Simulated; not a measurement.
LuFeC2: single-point calculation

LuFeC2 (4 atoms in the cell), computed with DFT, LDA, all-electron PAW with datasets made for the crystal, scalar-relativistic, spin-polarised.

The structure derives from a Materials Project entry. It belongs to a series of runs on one base structure; here: total moment held at 0.97 μB, datasets made for the crystal. Figures and captions count atoms from 1; the log counts them from 0 in places.

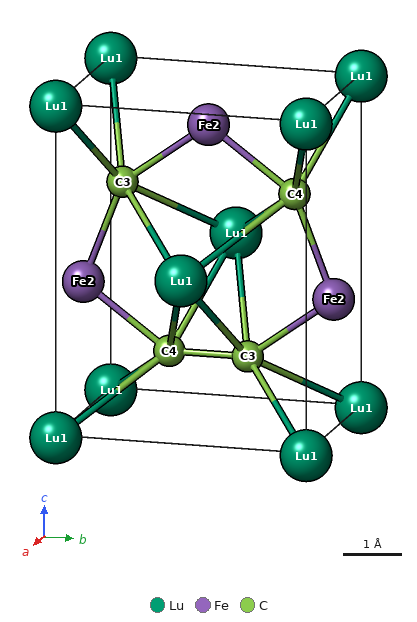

Figure 1. The structure as given in the input (ball-and-stick view of the cell 2 times as large as that of the calculation, set on its symmetry axes, seen slightly off an axis; atoms are numbered from 1 in the order of the input). An atom can appear more than once, as a periodic image. Near neighbours in the periodic cell (some may lie outside the picture): Lu has 8 C at 2.54 to 2.62 Å; Fe has 4 C at 1.91 to 1.96 Å; C has 1 C at 1.41 Å, 2 Fe at 1.91 to 1.96 Å and 4 Lu at 2.54 to 2.62 Å.

## Input file
```yaml
crystal:
  lattice:
    - [3.45355062, 0.0, 0.0]
    - [0.0, 2.248762945, 2.956384415]
    - [0.0, -2.248762945, 2.956384415]
  atoms:
    - { symbol: Lu, position: [0.0, 0.99224576, 0.99224576] }
    - { symbol: Fe, position: [0.5, 0.39129073, 0.39129073], spin: 0.97 }
    - { symbol: C, position: [0.5, 0.8572814, 0.54418194] }
    - { symbol: C, position: [0.5, 0.54418194, 0.8572814] }
magnetization:
  spin_polarized: true
  initial_magnetization: 0.97
  spin_locking: { lock_magnetization: hard }
kpoints:
  mp_grid: { grid: [7, 7, 7] }
scf:
  occupations: { method: fermi_dirac, width: 0.08 }
  lower_state_search: "off"
hamiltonian:
  xc: lda
  pseudopotentials: { kind: all_electron, datasets: crystal }
output:
  forces: true
  stress: true
  eigenvalues: false
```

Run on 2 threads of Arm Neoverse V2, 24 GiB of memory available, shared host.

Run as:
```bash
dft run input.yaml --threads 2 --pin off --max-ram 6144MiB --backend cpu --events-out ev --progress --plain --runs-dir out
```

## Output
```
settings of this run that can trade accuracy for cost: output.eigenvalues: false. Do not mix this run's numbers with those of runs without the same settings; the input reference describes each key
hamiltonian.pseudopotentials.datasets: crystal makes datasets for this crystal and solves the spheres of its atoms anew in each pass: cutoff 560.0 eV, the density's 2240.0 eV; recipe 15a52c1bedad.33, for an error of 0.50 meV an atom under PBE, 2.0 meV for the cell; an energy difference from a run of another recipe may be off by several times the error for the cell, under r2SCAN by more, where some 0.1 meV an atom stays at smaller errors; C in spheres of 0.704 Å, 4 of its electrons in bands; Fe in spheres of 1.207 Å, 16 of its electrons in bands; Lu in spheres of 1.376 Å, 25 of its electrons in bands
band count auto-derived: 36 (N_el = 49.0; filled up to band 25; 30 by the electrons, moments and atoms)
Engine: dft, aarch64-unknown-linux-gnu
Pseudopotentials: kind: all_electron
Pseudopotential: Lu, paw, valence charge 25, recommended cutoff 560 eV (normal), crystal/all_electron/lda/scalar/gaussian/Lu, Koelling and Harmon's equation, gaussian nucleus
Pseudopotential: Fe, paw, valence charge 16, recommended cutoff 560 eV (normal), crystal/all_electron/lda/scalar/gaussian/Fe, Koelling and Harmon's equation, gaussian nucleus
Pseudopotential: C, paw, valence charge 4, recommended cutoff 560 eV (normal), crystal/all_electron/lda/scalar/gaussian/C, Koelling and Harmon's equation, gaussian nucleus
Functional definition: SPW92
  exchange = slater_x
  correlation = pw_c
Crystal: 4 atoms, lattice volume = 45.920 Å³
Basis set: ecut = 560 eV, 1391 PW (Γ)
Bands: 36, of which v1, the nominal top of the filled ones, is band 25 counted from 1 (24 counted from 0)
Symmetry: 4 space group operations
Space group: Amm2 (ITA 38), of the structure as read, at distance tolerance 3.6e-5 Å
Magnetic group: BNS 38.187 (UNI 285), of the structure as read, at distance tolerance 3.6e-5 Å
k-points: 64 of 343 (time reversal used)
Non-local potential: Lu, projectors of the file, l = 0: 2, l = 1: 2, l = 2: 1, l = 3: 2
Non-local potential: Fe, projectors of the file, l = 0: 2, l = 1: 2, l = 2: 2
Non-local potential: C, projectors of the file, l = 0: 1, l = 1: 1
PAW form: soft (Blöchl's): semilocal exchange-correlation on the pseudo side does not see the compensation charge
PAW one-centre angular grid: Lu, 590 points (default); XC on its mesh's 1827 points in the sphere
PAW one-centre angular grid: Fe, 590 points (default); XC on its mesh's 1893 points in the sphere
PAW one-centre angular grid: C, 110 points (default); XC on its mesh's 1853 points in the sphere
Initial density: superposition of atomic densities (chi_scale 0.1, normalization cell, long waves kept (reshape's long-wave potential 0.00 eV rms))
Starting moments: Σ|m| = 0.97 μB on 1 of 4 sites
Initial wavefunctions: pseudopotential atomic-orbital guess
Functional: x = slater, c = lda
iter 1 solved again at ethr=1.00e-1 eV; its pass at ethr=1.00e-1 eV (dr2=1.19e2 eV) is discarded
SCF iter   1: F=—  HF=-432648.002356 eV  |F-HF|=—  |Δ(HF+E_count)|=         —  Δρ=2.43e-1 (↑2.43e-1 ↓2.08e-1)  dr2=1.19e2  dr2_m=1.42e-1  M=0.970 μB ∫|m|=0.975 μB  β_m=0.30  ethr=1.00e-1  ⟨swp⟩=2.0  Hψ=24028  notcnv=0
preconditioner: auto → Kerker (q_TF=auto, 2.758 Å⁻¹)  [metal: Δε(μ)=0.013 eV  Ē_g=15.899 eV  σ=0.080 eV  W_gap=0.04  n_scr=16 (ndim 8)  ℏωp=34.2 eV  f_vac=0.000  D(μ)=3.33/eV (n_scr^D=34)]
spin=Collinear: Kerker preconditioning applied to the charge; magnetization (m = ρ↑ − ρ↓) channel mixes plain (no charge-response kernel on spin).
SCF iter   2: F=—  HF=-432643.393441 eV  |F-HF|=—  |Δ(HF+E_count)|=    4.61e0  Δρ=1.52e-1 (↑1.34e-1 ↓1.52e-1)  dr2=3.88e1  dr2_m=5.30e-2  M=0.970 μB ∫|m|=0.973 μB  β_m=0.24  ethr=1.00e-1  ⟨swp⟩=3.2  Hψ=10880  notcnv=0
iter 3 solved again at ethr=4.66e-3 eV; its pass at ethr=7.93e-2 eV (dr2=2.28e0 eV) is discarded
SCF iter   3: F=—  HF=-432637.204650 eV  |F-HF|=—  |Δ(HF+E_count)|=    6.19e0  Δρ=3.98e-2 (↑3.01e-2 ↓3.98e-2)  dr2=2.33e0  dr2_m=2.44e-2  M=0.970 μB ∫|m|=1.021 μB  β_m=0.36  ethr=4.66e-3  ⟨swp⟩=2.7  Hψ=18622  notcnv=0
SCF iter   4: F=—  HF=-432636.823725 eV  |F-HF|=—  |Δ(HF+E_count)|=   3.81e-1  Δρ=1.55e-2 (↑1.55e-2 ↓1.36e-2)  dr2=3.05e-1  dr2_m=2.12e-3  M=0.970 μB ∫|m|=1.051 μB  β_m=0.39  ethr=4.66e-3  ⟨swp⟩=2.2  Hψ=9236  notcnv=0  defer=8
SCF iter   5: F=—  HF=-432636.807326 eV  |F-HF|=—  |Δ(HF+E_count)|=   1.64e-2  Δρ=8.19e-3 (↑7.54e-3 ↓8.19e-3)  dr2=1.07e-1  dr2_m=3.04e-4  M=0.970 μB ∫|m|=1.080 μB  β_m=0.60  ethr=6.23e-4  ⟨swp⟩=3.6  Hψ=9994  notcnv=0  defer=12
SCF iter   6: F=—  HF=-432636.829665 eV  |F-HF|=—  |Δ(HF+E_count)|=   2.23e-2  Δρ=4.37e-3 (↑3.99e-3 ↓4.37e-3)  dr2=3.71e-2  dr2_m=7.58e-5  M=0.970 μB ∫|m|=1.078 μB  β_m=0.54  ethr=2.17e-4  ⟨swp⟩=2.4  Hψ=10987  notcnv=0  defer=25
SCF iter   7: F=—  HF=-432636.821787 eV  |F-HF|=—  |Δ(HF+E_count)|=   7.88e-3  Δρ=1.12e-3 (↑1.10e-3 ↓1.12e-3)  dr2=3.88e-3  dr2_m=1.19e-5  M=0.970 μB ∫|m|=1.077 μB  β_m=0.70  ethr=7.57e-5  ⟨swp⟩=3.2  Hψ=9049  notcnv=0  defer=6
SCF iter   8: F=—  HF=-432636.823494 eV  |F-HF|=—  |Δ(HF+E_count)|=   1.71e-3  Δρ=1.23e-3 (↑9.53e-4 ↓1.23e-3)  dr2=2.06e-3  dr2_m=1.44e-5  M=0.970 μB ∫|m|=1.078 μB  β_m=0.70  ethr=7.92e-6  ⟨swp⟩=3.0  Hψ=10464  notcnv=0  defer=2
SCF iter   9: F=—  HF=-432636.823432 eV  |F-HF|=—  |Δ(HF+E_count)|=   6.22e-5  Δρ=6.18e-4 (↑5.14e-4 ↓6.18e-4)  dr2=5.88e-4  dr2_m=2.17e-6  M=0.970 μB ∫|m|=1.078 μB  β_m=0.85  ethr=4.21e-6  ⟨swp⟩=2.0  Hψ=7848  notcnv=0
SCF iter  10: F=—  HF=-432636.823360 eV  |F-HF|=—  |Δ(HF+E_count)|=   7.25e-5  Δρ=1.29e-4 (↑1.29e-4 ↓1.25e-4)  dr2=4.50e-5  dr2_m=7.85e-7  M=0.970 μB ∫|m|=1.078 μB  β_m=0.85  ethr=1.20e-6  ⟨swp⟩=2.2  Hψ=7855  notcnv=0
SCF iter  11: F=—  HF=-432636.823349 eV  |F-HF|=—  |Δ(HF+E_count)|=   1.01e-5  Δρ=7.71e-5 (↑7.71e-5 ↓4.43e-5)  dr2=8.82e-6  dr2_m=2.20e-7  M=0.970 μB ∫|m|=1.078 μB  β_m=0.93  ethr=9.18e-8  ⟨swp⟩=3.0  Hψ=8788  notcnv=0
SCF iter  12: F=—  HF=-432636.823348 eV  |F-HF|=—  |Δ(HF+E_count)|=   1.01e-6  Δρ=1.54e-5 (↑6.20e-6 ↓1.54e-5)  dr2=1.44e-7  dr2_m=2.40e-8  M=0.970 μB ∫|m|=1.078 μB  β_m=0.96  ethr=1.80e-8  ⟨swp⟩=2.0  Hψ=7839  notcnv=0
SCF iter  13: F=—  HF=-432636.823349 eV  |F-HF|=—  |Δ(HF+E_count)|=   1.35e-7  Δρ=1.17e-5 (↑5.82e-6 ↓1.17e-5)  dr2=1.56e-7  dr2_m=4.16e-9  M=0.970 μB ∫|m|=1.079 μB  β_m=0.98  ethr=2.94e-10  ⟨swp⟩=4.0  Hψ=10960  notcnv=0
SCF iter  14: F=—  HF=-432636.823349 eV  |F-HF|=—  |Δ(HF+E_count)|=   2.95e-8  Δρ=1.49e-5 (↑1.49e-5 ↓1.36e-5)  dr2=4.09e-7  dr2_m=3.00e-10  M=0.970 μB ∫|m|=1.079 μB  β_m=0.73  ethr=2.94e-10  ⟨swp⟩=3.1  Hψ=8489  notcnv=0  recentre
SCF iter  15: F=-432636.823349 eV  HF=-432636.823349 eV  |F-HF|=1.50e-8  |Δ(HF+E_count)|=   3.99e-8  Δρ=3.16e-6 (↑1.71e-6 ↓3.16e-6)  dr2=1.28e-8  dr2_m=2.76e-10  M=0.970 μB ∫|m|=1.079 μB  ethr=2.94e-10  ⟨swp⟩=3.0  Hψ=8365  notcnv=0
SCF 1 converged in 15 iterations: F = -432636.823348 eV  dr2 = 1.28e-8
  Residual-converged pass: ⟨swp⟩=3.2  Hψ=6640  notcnv=0  max |occ|·‖R‖ = 6.7e-6 eV (tolerance 6.7e-6 eV)  dr2=1.30e-8  dr2_m=2.77e-10  dr2_onsite=7.60e-9  max |Δocc| = 1.2e-9
  greatest PAW one-centre occupation: 1.002 electrons in one spin orbital (limit 2), on the Fe atom at site 1 (counted from 0), in its partial waves of l = 0
```

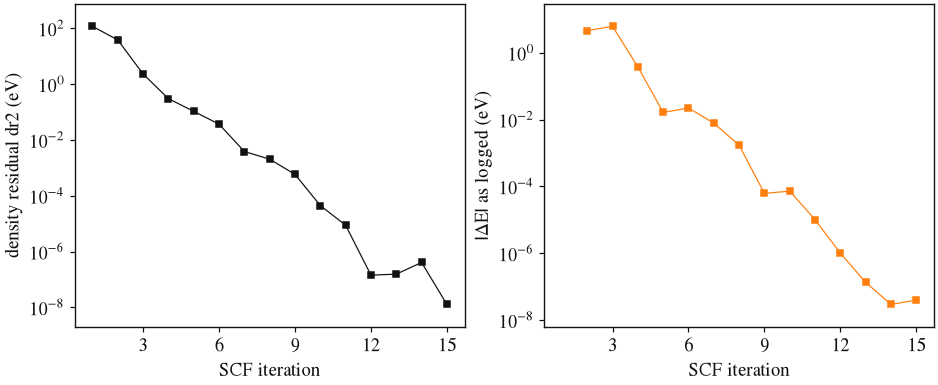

Figure 2. Convergence of the self-consistent field: density residual dr2 and size of the energy change against the SCF iteration. The residual comes down, with one marked jump up, by a factor of about 2.5, at step 14.

```
SCF converged after 15 iterations
Stability checked in part: among states of this total moment the steps that led to this state did not find it unstable. No probe was made; neither looks for a lower state of another moment (fixed_total_moment; see scf.lower_state_search)
Magnetization: 0.9700 μB (24.9850 up, 24.0150 down)
Absolute magnetization: 1.0785 μB (∫|ρ↑−ρ↓|)
Spin contamination: -0.1297 ħ² per cell (⟨S²⟩ above its minimum at these occupations)
Per-site moments (μB) at R_I (Å): [(-0.003636439227733265, 1.0474965208365201), (0.8518298637082514, 0.7886790390756013), (0.0009694078940041367, 0.5808713325916955), (0.0009694078940043037, 0.5808713325916955)]
Free energy (F): -432636.823348 eV
Harris-Foulkes:  -432636.823348 eV  (|F-HF|=1.50e-8)
Internal energy: -432636.776873 eV  (E = F + TS)
E sigma→0 (E₀):  -432636.800111 eV
Entropy (-TS):   -0.046475 eV (-11.619 meV/atom)
Past the cutoff: the bands carry plane waves up to 1.75 times it, of which those up to 1.5 times it add -0.000247 eV an atom, each by itself; the spheres take 0.000236 eV an atom off the energy for waves past 1.75 times it
By the cutoff:   a pressure is off by up to 0.008 GPa (1.2 times the spheres' own share and the shells' term, over an atom's volume, and 0.004 GPa: a bound that held against runs at twice the plane waves)
Past the cutoffs: a stress includes 0.0032 GPa for waves and charges beyond them, in addition to the slope of what the spheres take
In the spheres:  the bands' charges fall short by 3.7e-7 e at most (sound up to 1e-3)
Fermi energy:    17.185110 (↑ 17.228297, ↓ 17.141922) eV
--- Per-component energies (eV) ---
  E_band       = -71.762948
  E_kinetic    = 511.883284
  E_local      = -5805.035522  (includes V_loc(G=0)·N_el)
  E_nonlocal   = -1703.434633
  E_hartree    = 2889.299680
  E_xc         = -198.560191
  E_vxc        = -258.625485  (∫ρ·V_xc dr)
  E_paw        = -440132.197195  (= ΣΔE_a)
  E_vpaw       = -17451.347261  (= ΣTr[D̂ρ^β])
  E_ewald      = -7054.921595
  E_smearing   = -0.046475  (= −TS)
  E_closure    = 18856.189298  (closes the sum)
  Σ components = -432636.823348   (vs F -432636.823348, Δ=0.00e0)
  The terms above E_closure are by the made datasets' own strengths, without shells solved beside the bands.
--- Forces (eV/Å), atoms counted from 1 ---
  atom   1  Lu     0.00000000     0.00000000     0.15516576
  atom   2  Fe     0.00000000     0.00000000    -0.44760743
  atom   3  C     -0.00000000    -0.03992421     0.14630413
  atom   4  C     -0.00000000     0.03992421     0.14630413
  max |Σ_I F_I| component: 1.67e-4 eV/Å
--- Stress (GPa, compression-positive) ---
       -8.737398       0.000000       0.000000
        0.000000     -11.904049       0.000000
        0.000000       0.000000     -12.619072
  P = ⅓ Tr σ = -11.0868 GPa (-110.868 kbar)
settings of this run that can trade accuracy for cost: output.eigenvalues: false. Do not mix this run's numbers with those of runs without the same settings; the input reference describes each key
```

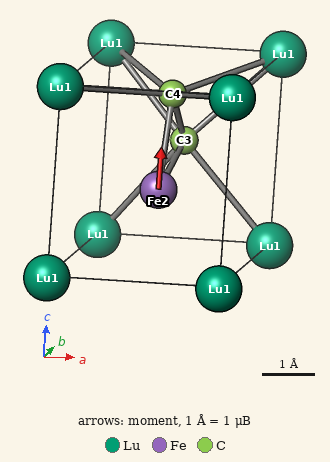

Figure 3. Magnetic moments of the sites as red arrows (ball-and-stick view of the cell of the calculation, seen slightly off an axis; atoms are numbered from 1 in the order of the input); small moments hardly show. The run is collinear, so the axis drawn is arbitrary. Site moments: Fe2 (0.85 μB). They are counted near the atoms and needn't add up to the moment of the cell.

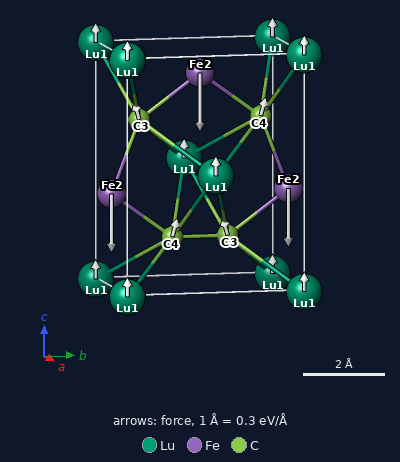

Figure 4. Forces on the atoms as white arrows (ball-and-stick view of the cell 2 times as large as that of the calculation, set on its symmetry axes, seen slightly off an axis; atoms are numbered from 1 in the order of the input). The largest act on Fe2 (0.45 eV/Å); Lu1 (0.16 eV/Å); C3, C4 (0.15 eV/Å). The geometry is not a stationary point of this energy.

## Key numbers

- outcome: converged
- space group (tolerance 0.01 Å): Amm2 (38)
- electrons in bands (core shells apart): 49
- free energy: −432636.8233 eV
- Fermi energy: 17.185 eV
- net moment of the cell: 0.97 μB
- integrated absolute moment: 1.08 μB
- pressure: −11.09 GPa
- largest force (length of the vector): 0.448 eV/Å
- wall time: 89 s (CPU time 3 min)
- peak memory: 1.9 GiB

The cell is under a tension of 11.1 GPa at this level, so it is not at its equilibrium volume.
